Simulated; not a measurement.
# Bilayer HfBrN: surface electronic structure, part 2 of 4

Wanted: the bands by layer, the work function or ionisation potential, and valence spectra of bilayer HfBrN. Spin–orbit coupling is left out of the bands unless a step names it.

DFT, PBEsol, plane-wave PAW, default files, scalar-relativistic.

So far: The starting structure; The crystal that the slab is cut from.

## Step 3: Relaxing the atoms

System of this step: HfBrN. The cell holds 12 atoms: 4 Br, 4 Hf and 4 N. Its edges and angles: a = 3.605 Å, b = 3.605 Å, c = 31.588 Å, α = 90.0°, β = 90.0°, γ = 120.0°. It derives from HfBrN. How the cell was made: sheets cut from a layered crystal; 2 sheets. Regions: L1, 1 atom (1 Br); L2, 2 atoms (1 N and 1 Hf); L3, 2 atoms (1 Hf and 1 N); mid, 2 atoms (2 Br); rest, 5 atoms (2 Hf, 2 N and 1 Br). Vacuum lies along c.

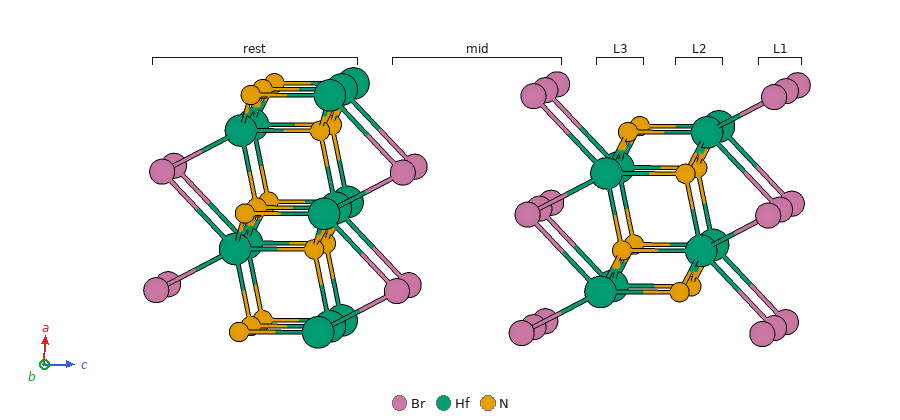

The cell of this step (bromine pink, hafnium teal, nitrogen orange). Bonds to atoms that aren't drawn are left out. 2×2×1 cells are drawn. Some periodic images of atoms are drawn too.

Levels and vacuum steps follow bond lengths, so the atoms are relaxed first. A dispersion term is on, which sets the spacing of the sheets.

Contents of input.yaml:

```yaml
crystal:
  lattice:
    - [3.604510089, 0.0, 0.0]
    - [-1.802255044, 3.121597305, 0.0]
    - [0.0, 0.0, 31.5883901647]
  atoms:
    - { symbol: Br, position: [0.0, 0.0, 0.762570996] }
    - { symbol: Hf, position: [0.666666667, 0.333333333, 0.700017925] }
    - { symbol: "N", position: [0.333333333, 0.666666667, 0.686510767] }
    - { symbol: "N", position: [0.666666667, 0.333333333, 0.632145072] }
    - { symbol: Hf, position: [0.333333333, 0.666666667, 0.618637914] }
    - { symbol: Br, position: [0.0, 0.0, 0.556084842] }
    - { symbol: Br, position: [0.333333333, 0.666666667, 0.443915158] }
    - { symbol: Hf, position: [0.0, 0.0, 0.381362086] }
    - { symbol: "N", position: [0.666666667, 0.333333333, 0.367854928] }
    - { symbol: "N", position: [0.0, 0.0, 0.313489233] }
    - { symbol: Hf, position: [0.666666667, 0.333333333, 0.299982075] }
    - { symbol: Br, position: [0.333333333, 0.666666667, 0.237429004] }
kpoints:
  mp_grid: { grid: [6, 6, 1] }
scf:
  occupations: { method: fermi_dirac, width: 0.02 }
  n_extra_bands: 11
hamiltonian:
  xc: pbesol
  pseudopotentials: { kind: paw }
  dispersion: d3bj
output:
  forces: true
  write_potential: true
  volumetric_format: []
relax:
  f_tol: 0.03
  max_steps: 45
  cell: { fix: [c, alpha, beta] }
```

Launch:

```bash
$ dft run input.yaml --threads 4 --pin off --max-ram 14336MiB --backend cpu --events-out ev --progress --plain --runs-dir out
```

Numbers of over 12 decimals in the logs are rounded to 6 here.

The program printed:

```text
[...]
Crystal: 12 atoms, lattice volume = 355.427 Å³
Basis set: ecut = 420 eV, 6849 PW (Γ), exchange–correlation on 50×50×432 points (8 copies of the dense FFT grid, shifted against one another)
Bands: 87, of which v1, the nominal top of the filled ones, is band 76 counted from 1 (75 counted from 0)
Symmetry: 12 space group operations
[...]
k-points: 7 of 36
[...]
SCF iter   1: F=—  HF=-74875.779910 eV  |F-HF|=—  |Δ(HF+E_count)|=         —  Δρ=7.20e-3  dr2=3.33e-1  ethr=1.77e-3  ⟨swp⟩=8.4  Hψ=2627  notcnv=0
[...]
SCF iter   9: F=-74875.715626 eV  HF=-74875.715626 eV  |F-HF|=1.34e-8  |Δ(HF+E_count)|=   4.53e-9  Δρ=1.92e-6  dr2=3.12e-8  ethr=6.58e-11  ⟨swp⟩=9.0  Hψ=5583  notcnv=0
SCF 1 converged in 9 iterations: F = -74875.715626 eV  dr2 = 3.12e-8
[...]
relax step   1: F+E_penalty+E_count = -74875.71562628 eV  Δ(F+E_penalty+E_count) = +0.000e0 eV  max|allowed force component| = 2.189e-1 eV/Å  Δτ_max = 0.0000 Å  P = -1.971 GPa  Ω = 355.427 Å³  fix = [c, alpha, beta]  reactions: c -1.610 GPa  (9 SCF iters, dr2 threshold 1.00e-7 eV, accepted)
Crystal: 12 atoms, lattice volume = 347.029 Å³
Basis set: ecut = 420 eV, 6699 PW (Γ), exchange–correlation on 50×50×432 points (8 copies of the dense FFT grid, shifted against one another)
[...]
iter 1 solved again at ethr=5.67e-4 eV; its pass at ethr=3.10e-3 eV (dr2=8.62e-1 eV) is discarded
[...]
SCF iter   8: F=-74875.799224 eV  HF=-74875.799224 eV  |F-HF|=6.31e-8  |Δ(HF+E_count)|=   7.12e-7  Δρ=8.18e-6  dr2=2.09e-7  ethr=7.89e-10  ⟨swp⟩=12.0  Hψ=6487  notcnv=0
SCF 2 converged in 8 iterations: F = -74875.799224 eV  dr2 = 2.09e-7
[...]
relax step   2: F+E_penalty+E_count = -74875.79922354 eV  Δ(F+E_penalty+E_count) = -8.360e-2 eV  max|allowed force component| = 2.380e-1 eV/Å  Δτ_max = 0.1934 Å  P = +0.594 GPa  Ω = 347.029 Å³  energy of the carried Pulay correction = +7.543e-3 eV  fix = [c, alpha, beta]  reactions: c +0.720 GPa  (8 SCF iters, dr2 threshold 1.20e-6 eV, accepted)
Crystal: 12 atoms, lattice volume = 346.825 Å³
[...]
SCF iter   8: F=-74875.827361 eV  HF=-74875.827361 eV  |F-HF|=7.04e-8  |Δ(HF+E_count)|=   7.20e-7  Δρ=1.00e-5  dr2=2.91e-7  ethr=7.89e-10  ⟨swp⟩=12.6  Hψ=6546  notcnv=0
SCF 3 converged in 8 iterations: F = -74875.827361 eV  dr2 = 2.91e-7
relax step   3: F+E_penalty+E_count = -74875.82736139 eV  Δ(F+E_penalty+E_count) = -2.814e-2 eV  max|allowed force component| = 1.276e-1 eV/Å  Δτ_max = 0.1947 Å  P = +0.294 GPa  Ω = 346.825 Å³  energy of the carried Pulay correction = +7.728e-3 eV  fix = [c, alpha, beta]  reactions: c +0.108 GPa  (8 SCF iters, dr2 threshold 1.20e-6 eV, accepted)
[...]
relax step   4: F+E_penalty+E_count = -74875.82843318 eV  Δ(F+E_penalty+E_count) = -1.072e-3 eV  max|allowed force component| = 1.761e-1 eV/Å  Δτ_max = 0.0172 Å  P = -0.155 GPa  Ω = 348.493 Å³  energy of the carried Pulay correction = +6.215e-3 eV  fix = [c, alpha, beta]  reactions: c -0.157 GPa  (6 SCF iters, dr2 threshold 1.02e-6 eV, accepted)
[...]
relax step   5: F+E_penalty+E_count = -74875.83037568 eV  Δ(F+E_penalty+E_count) = -1.943e-3 eV  max|allowed force component| = 5.844e-2 eV/Å  Δτ_max = 0.0521 Å  P = +0.013 GPa  Ω = 348.396 Å³  energy of the carried Pulay correction = +6.303e-3 eV  fix = [c, alpha, beta]  reactions: c -0.026 GPa  (7 SCF iters, dr2 threshold 1.20e-6 eV, accepted)
[...]
relax step   6: F+E_penalty+E_count = -74875.83135401 eV  Δ(F+E_penalty+E_count) = -9.783e-4 eV  max|allowed force component| = 5.767e-3 eV/Å  Δτ_max = 0.0187 Å  P = +0.001 GPa  Ω = 348.254 Å³  energy of the carried Pulay correction = +6.431e-3 eV  fix = [c, alpha, beta]  reactions: c -0.028 GPa  (7 SCF iters, dr2 threshold 2.13e-7 eV, accepted)
Basis set: ecut = 420 eV, 6711 PW (Γ), exchange–correlation on 48×48×432 points (8 copies of the dense FFT grid, shifted against one another)
[...]
SCF iter   1: F=—  HF=-74875.825345 eV  |F-HF|=—  |Δ(HF+E_count)|=         —  Δρ=6.44e-5  dr2=2.21e-6  ethr=1.12e-6  ⟨swp⟩=4.0  Hψ=4623  notcnv=0
eigensolver tolerance schedule: the retry pair's looser diagonalisation over-reported the residual by 770.68 of it (diagonalisation noise at 0.39 of the residual, at the tolerance the schedule requests for it); recorded, not acted on — ethr = c·dr2/N_el stays at c = 1.0e-1
SCF iter   2: F=—  HF=-74875.825570 eV  |F-HF|=—  |Δ(HF+E_count)|=   2.25e-4  Δρ=3.34e-5  dr2=9.99e-7  ethr=1.46e-9  ⟨swp⟩=4.0  Hψ=1909  notcnv=0
[...]
SCF iter   7: F=-74875.825571 eV  HF=-74875.825571 eV  |F-HF|=1.31e-10  |Δ(HF+E_count)|=  5.82e-11  Δρ=3.77e-8  dr2=4.40e-12  ethr=1.00e-12  ⟨swp⟩=8.1  Hψ=3756  notcnv=0
SCF 7 converged in 7 iterations: F = -74875.825571 eV  dr2 = 4.40e-12
relax step   7: F+E_penalty+E_count = -74875.82557108 eV  Δ(F+E_penalty+E_count) = +5.783e-3 eV  max|allowed force component| = 5.993e-3 eV/Å  Δτ_max = 0.0000 Å  P = -0.021 GPa  Ω = 348.254 Å³  fix = [c, alpha, beta]  reactions: c -0.038 GPa  stress off target by 1.27e-2 GPa on what of the cell is left free  SCF on the basis re-selected at this cell (its energy is not comparable with the rows above)  (7 SCF iters)
basis re-selected at this cell: Δ(F+E_penalty+E_count) = +5.783e-3 eV, ΔP = -0.022 GPa vs the last step (what re-selecting the basis moved, of the pressure what is left beyond the Pulay correction that the steps carried, after the strain that the cell walked since its last selection, with what the two solves' SCF thresholds leave and, on support functions, any second-order correction that the steps lacked; it is no measure of the basis error at this ecutwfc). The dense FFT grid was sized anew with the basis: this SCF ran on 24×24×216 points, the steps before it on 25×25×216, so part of this shift can come from that change (see relax.cell in the input reference). [rest of the remark cut]
SCF converged after 7 iterations
Free energy (F): -74875.825571 eV
[...]
Internal energy: -74875.825571 eV  (E = F + TS)
E sigma→0 (E₀):  -74875.825571 eV
Fermi energy:    5.441039 eV
[...]
--- Forces (eV/Å), atoms counted from 1 ---
  atom   1  Br     0.00000000    -0.00000000     0.00071030
  atom   2  Hf    -0.00000000    -0.00000000    -0.00599339
  atom   3  N      0.00000000     0.00000000    -0.00456824
  atom   4  N     -0.00000000    -0.00000000     0.00567343
  atom   5  Hf     0.00000000     0.00000000     0.00192743
  atom   6  Br     0.00000000    -0.00000000    -0.00068019
  atom   7  Br    -0.00000000     0.00000000     0.00068019
  atom   8  Hf    -0.00000000     0.00000000    -0.00192743
  atom   9  N      0.00000000     0.00000000    -0.00567343
  atom  10  N     -0.00000000    -0.00000000     0.00456824
  atom  11  Hf     0.00000000     0.00000000     0.00599339
  atom  12  Br    -0.00000000     0.00000000    -0.00071030
  max |Σ_I F_I| component: 9.25e-17 eV/Å
--- Stress (GPa, compression-positive) ---
       -0.012734       0.000000       0.000000
        0.000000      -0.012734       0.000000
        0.000000       0.000000      -0.038172
  P = ⅓ Tr σ = -0.0212 GPa (-0.212 kbar)
--- Band table (eV; the first three rows and the last of 7) ---
  k-point 0: bands = [... 72 lower, 3.9241, 3.9241, 4.2076, 4.5221, 7.6195, 7.6195, 7.6236, 7.6236, ... 7 higher]
  k-point 1: bands = [... 72 lower, 3.6222, 3.7041, 4.2108, 4.3236, 7.7518, 7.8199, 7.8294, 7.8435, ... 7 higher]
  k-point 2: bands = [... 72 lower, 3.2616, 3.3398, 3.6537, 3.8468, 8.1169, 8.1572, 8.1912, 8.2006, ... 7 higher]
  k-point 6: bands = [... 72 lower, 2.9174, 3.0031, 4.0059, 4.0059, 6.3877, 6.3877, 7.6119, 7.6119, ... 7 higher]
--- Relaxed structure (6 steps of the walk, 6 accepted, 1 SCFs on fresh bases) ---
  F+E_penalty+E_count = -74875.82557108 eV   max|allowed force component| = 5.993e-3 eV/Å   (the final SCF, on the basis selected at the relaxed cell)
  cell:  # Å, volume = 348.2545 Å³
    - [3.567954, -2.857475106094781e-10, 0]
    - [-1.783977, 3.089939, 0]
    - [0, 0, 31.5883901647]
  atoms:
    - { symbol: Br, position: [0, 0, 0.752986] }
    - { symbol: Hf, position: [0.666667, 0.333333, 0.690967] }
    - { symbol: N, position: [0.333333, 0.666667, 0.677368] }
    - { symbol: N, position: [0.666667, 0.333333, 0.622946] }
    - { symbol: Hf, position: [0.333333, 0.666667, 0.609354] }
    - { symbol: Br, position: [0, 0, 0.547604] }
    - { symbol: Br, position: [0.333333, 0.666667, 0.452396] }
    - { symbol: Hf, position: [0, 0, 0.390646] }
    - { symbol: N, position: [0.666667, 0.333333, 0.377054] }
    - { symbol: N, position: [0, 0, 0.322632] }
    - { symbol: Hf, position: [0.666667, 0.333333, 0.309033] }
    - { symbol: Br, position: [0.333333, 0.666667, 0.247014] }
```

Elapsed: 34 s, on 4 threads of Arm Neoverse V1, shared host; peak memory 1.1 GiB.

The steps of the relaxation:

| step | energy less that of the first step (eV) | largest force component (eV/Å) | pressure (GPa) | volume (Å³) |
| --- | --- | --- | --- | --- |
| 1 | 0.0000 | 0.2189 | -1.97 | 355.43 |
| 2 | -0.0836 | 0.2380 | 0.59 | 347.03 |
| 3 | -0.1117 | 0.1276 | 0.29 | 346.82 |
| 4 | -0.1128 | 0.1761 | -0.16 | 348.49 |
| 5 | -0.1147 | 0.0584 | 0.01 | 348.40 |
| 6 | -0.1157 | 0.0058 | 0.00 | 348.25 |
| 7* | -0.1099 | 0.0060 | -0.02 | 348.25 |

Relaxation steps marked * repeat the geometry before them on a plane-wave basis chosen anew for their cell, so energy and pressure can jump there.

The run keeps the 12 symmetry operations that it works with, so distortions that break them were not tested.

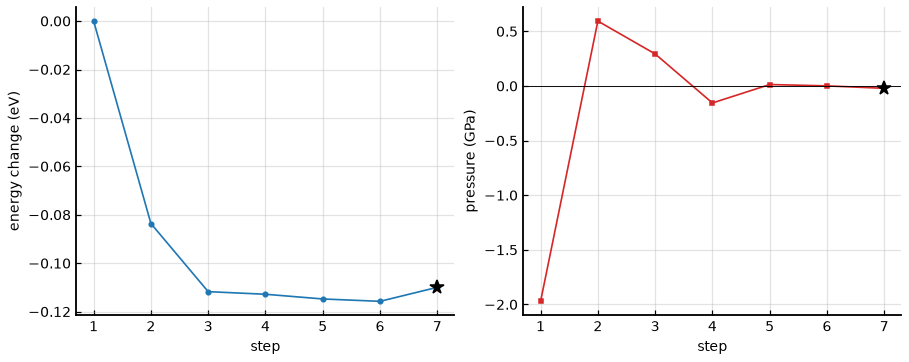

Energy and pressure along the relaxation. Stars mark steps on a basis chosen anew.

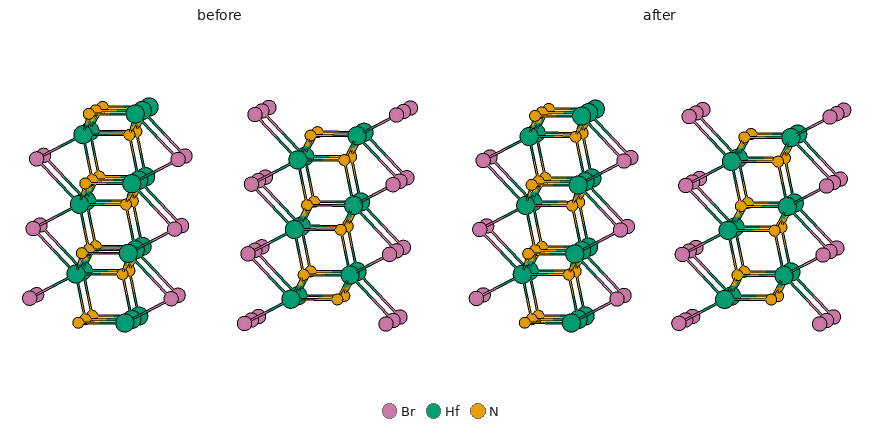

The structure before and after the relaxation, drawn at the same scale. Bonds to atoms that aren't drawn are left out.

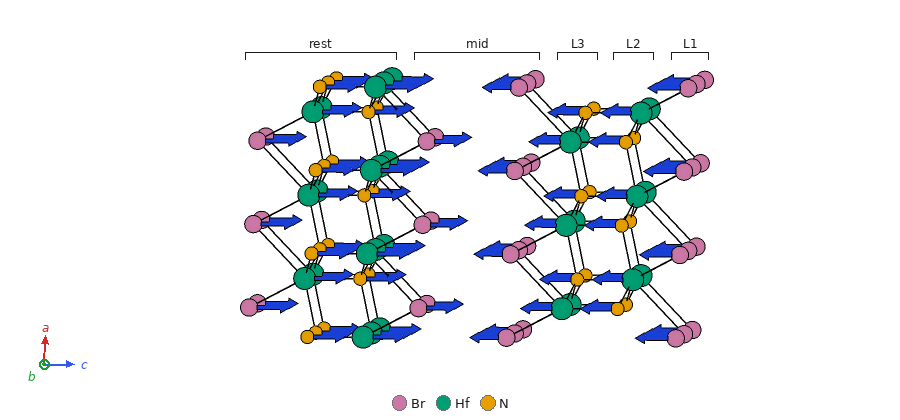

Displacements in the relaxation, exaggerated, measured against the changing cell; the longest in the cell stands for 0.30 Å. Bonds to atoms that aren't drawn are left out. 3×2×1 cells are drawn. Some periodic images of atoms are drawn too.

| cell as run | before | after | change |
| --- | --- | --- | --- |
| a (Å) | 3.605 | 3.568 | -1.0 % |
| b (Å) | 3.605 | 3.568 | -1.0 % |

The atoms that moved most (Å, along periodic axes as changes of fractional coordinates times the final cell, across vacuum about the mean position):

| atom | dx | dy | dz | length |
| --- | --- | --- | --- | --- |
| Br1 | 0.000 | 0.000 | -0.303 | 0.303 |
| Br12 | 0.000 | 0.000 | 0.303 | 0.303 |
| Hf5 | 0.000 | 0.000 | -0.293 | 0.293 |
| Hf8 | 0.000 | 0.000 | 0.293 | 0.293 |
| N9 | 0.000 | 0.000 | 0.291 | 0.291 |
| N4 | 0.000 | 0.000 | -0.291 | 0.291 |
| N10 | 0.000 | 0.000 | 0.289 | 0.289 |
| N3 | 0.000 | 0.000 | -0.289 | 0.289 |

Final coordinates:

```cif
data_structure
_symmetry_space_group_name_H-M 'P 1'
_symmetry_Int_Tables_number 1
_cell_length_a 3.5680
_cell_length_b 3.5680
_cell_length_c 31.5884
_cell_angle_alpha 90.000
_cell_angle_beta 90.000
_cell_angle_gamma 120.000
_cell_volume 348.25
loop_
_atom_site_label
_atom_site_type_symbol
_atom_site_fract_x
_atom_site_fract_y
_atom_site_fract_z
_atom_site_occupancy
Br1 Br 0.00000 0.00000 0.75299 1
Hf2 Hf 0.66667 0.33333 0.69097 1
N3 N 0.33333 0.66667 0.67737 1
N4 N 0.66667 0.33333 0.62295 1
Hf5 Hf 0.33333 0.66667 0.60935 1
Br6 Br 0.00000 0.00000 0.54760 1
Br7 Br 0.33333 0.66667 0.45240 1
Hf8 Hf 0.00000 0.00000 0.39065 1
N9 N 0.66667 0.33333 0.37705 1
N10 N 0.00000 0.00000 0.32263 1
Hf11 Hf 0.66667 0.33333 0.30903 1
Br12 Br 0.33333 0.66667 0.24701 1
```

A gap read on the k-mesh alone can miss the band edges.

This step gave:

| Property | Result |
| --- | --- |
| free energy | -74875.8256 eV |
| Fermi energy | 5.441 eV |
| pressure | -0.02121 GPa |
| gap on the k-mesh | 1.866 eV |
| ionisation potential, upper face | 6.056 eV |
| upper vacuum level less the lowest empty level (Kohn–Sham affinity) | 4.190 eV |
| ionisation potential, lower face | 6.056 eV |

The relaxation ends with a largest force component of 0.0060 eV/Å.

## Step 4: Bands by layer

This is the main run. States are solved along the surface zone's path and weighed by where they lie along the normal, since photoemission sees the top layers.

Contents of input.yaml:

```yaml
crystal:
  lattice:
    - [3.5679542674, -3.0e-10, 0.0]
    - [-1.7839771335, 3.0899390353, 0.0]
    - [0.0, 0.0, 31.5883901647]
  atoms:
    - { symbol: Br, position: [0.0, 0.0, 0.7529860474] }
    - { symbol: Hf, position: [0.6666666667, 0.3333333333, 0.6909671524] }
    - { symbol: "N", position: [0.3333333333, 0.6666666667, 0.6773676162] }
    - { symbol: "N", position: [0.6666666667, 0.3333333333, 0.6229456785] }
    - { symbol: Hf, position: [0.3333333333, 0.6666666667, 0.6093540899] }
    - { symbol: Br, position: [0.0, 0.0, 0.5476038194] }
    - { symbol: Br, position: [0.3333333333, 0.6666666667, 0.4523961806] }
    - { symbol: Hf, position: [0.0, 0.0, 0.3906459101] }
    - { symbol: "N", position: [0.6666666667, 0.3333333333, 0.3770543215] }
    - { symbol: "N", position: [0.0, 0.0, 0.3226323838] }
    - { symbol: Hf, position: [0.6666666667, 0.3333333333, 0.3090328476] }
    - { symbol: Br, position: [0.3333333333, 0.6666666667, 0.2470139526] }
kpoints:
  mp_grid: { grid: [12, 12, 1] }
scf:
  occupations: { method: fermi_dirac, width: 0.02 }
  n_extra_bands: 12
hamiltonian:
  xc: pbesol
  pseudopotentials: { kind: paw }
output:
  forces: true
  write_potential: true
  volumetric_format: []
  dos:
    projected: true
    de: 0.05
    e_range: [-30, 12]
    method: { smearing: { sigma: 0.12, scheme: gaussian } }
  eigenstates:
    kpoints:
      - [0.33333333, 0.33333333, 0.0]
      - [0.3125, 0.3125, 0.0]
      - [0.29166667, 0.29166667, 0.0]
      - [0.27083333, 0.27083333, 0.0]
      - [0.25, 0.25, 0.0]
      - [0.22916667, 0.22916667, 0.0]
      # [... 30 more points ...]
      - [0.375, 0.25, 0.0]
      - [0.35416667, 0.29166667, 0.0]
    e_range: [-8.0, 6.0]
    unfold:
      supercell_matrix: [[1, 0, 0], [0, 1, 0], [0, 0, 1]]
      layers:
        axis: 3
        edges: [0.120385, 0.349843, 0.39717, 0.60283, 0.650156, 0.879614]
```

The program printed:

```text
[...]
Crystal: 12 atoms, lattice volume = 348.254 Å³
Basis set: ecut = 420 eV, 6711 PW (Γ), exchange–correlation on 48×48×432 points (8 copies of the dense FFT grid, shifted against one another)
Bands: 88, of which v1, the nominal top of the filled ones, is band 76 counted from 1 (75 counted from 0)
Symmetry: 12 space group operations
[...]
k-points: 19 of 144
[...]
SCF iter   1: F=—  HF=-74872.805747 eV  |F-HF|=—  |Δ(HF+E_count)|=         —  Δρ=7.19e-3  dr2=3.43e-1  ethr=1.77e-3  ⟨swp⟩=8.3  Hψ=7194  notcnv=0  defer=1
[...]
SCF iter   9: F=-74872.746927 eV  HF=-74872.746927 eV  |F-HF|=1.59e-9  |Δ(HF+E_count)|=   1.26e-7  Δρ=1.81e-6  dr2=1.19e-8  ethr=6.58e-11  ⟨swp⟩=9.2  Hψ=14809  notcnv=0
SCF 1 converged in 9 iterations: F = -74872.746927 eV  dr2 = 1.19e-8
[...]
NSCF: frozen V_eff on 38 k-points
WARN: The output density's exchange-correlation potential varies sharply where the density is thin. Do not read a vacuum level from v_tot or v_xc, or from such a field of the output density. On a cell that repeats whose density bears no net charge and no dipole along the vacuum's axis use v_es (v_loc + v_h of the components); under efield.dipole_correction with no amplitude use v_es + v_field, which holds any externa [...]
SCF converged after 9 iterations
Free energy (F): -74872.746927 eV
[...]
Internal energy: -74872.746927 eV  (E = F + TS)
E sigma→0 (E₀):  -74872.746927 eV
Fermi energy:    5.454875 eV
[...]
--- Forces (eV/Å), atoms counted from 1 ---
  atom   1  Br    -0.00000000    -0.00000000     0.08680446
  atom   2  Hf     0.00000000     0.00000000     0.05762673
  atom   3  N      0.00000000    -0.00000000     0.00739663
  atom   4  N      0.00000000    -0.00000000     0.00483779
  atom   5  Hf     0.00000000    -0.00000000     0.02067487
  atom   6  Br     0.00000000    -0.00000000    -0.00640264
  atom   7  Br    -0.00000000     0.00000000     0.00640264
  atom   8  Hf     0.00000000     0.00000000    -0.02067487
  atom   9  N     -0.00000000     0.00000000    -0.00483779
  atom  10  N      0.00000000     0.00000000    -0.00739663
  atom  11  Hf     0.00000000    -0.00000000    -0.05762673
  atom  12  Br     0.00000000     0.00000000    -0.08680446
  max |Σ_I F_I| component: 8.33e-17 eV/Å
--- Band table (eV; the first three rows and the last of 19) ---
  k-point 0: bands = [... 72 lower, 3.9237, 3.9237, 4.2078, 4.5222, 7.6195, 7.6195, 7.6236, 7.6236, ... 8 higher]
  k-point 1: bands = [... 72 lower, 3.8111, 3.8716, 4.3559, 4.5081, 7.6712, 7.6845, 7.6912, 7.6913, ... 8 higher]
  k-point 2: bands = [... 72 lower, 3.6218, 3.7037, 4.2108, 4.3236, 7.7519, 7.8199, 7.8294, 7.8435, ... 8 higher]
  k-point 18: bands = [... 72 lower, 2.9175, 3.0032, 4.0061, 4.0061, 6.3877, 6.3877, 7.6118, 7.6118, ... 8 higher]
```

Wall time 38 s (4 threads); peak memory 1.4 GiB; 2.4 min of CPU time.

This step gave:

```
free energy                                    : -74872.7469 eV
Fermi energy                                   : 5.455 eV
gap on the k-mesh                              : 1.865 eV
zero of energy                                 : valence-band maximum
share of occupied states in no projected shell : 0.003 of the occupied states in the window
```

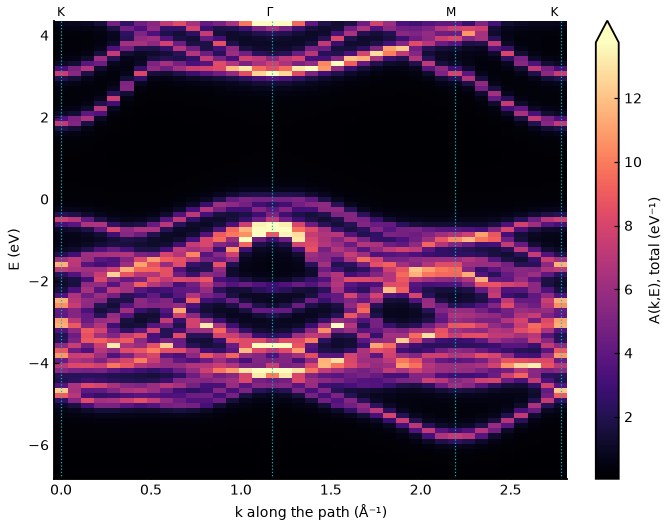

A(k,E), total over k along the path and E. Zero: valence-band maximum.

(Part 2 of 4 ends here.)

[Logs are printed without paths, hosts, clocks, repeated set-up lines and the standing remarks that a program may print on its own settings, such as how far it seeks lower states.]

[Hosts, paths, dates, database ids (printed as entryN), source tags and the programs' standing remarks are cut or masked in the printed files.]

[Maps of the electrostatic potential energy from the program leave out the sawtooth potential of an applied field or a dipole correction, so their vacuum need not be flat; work functions include it.]
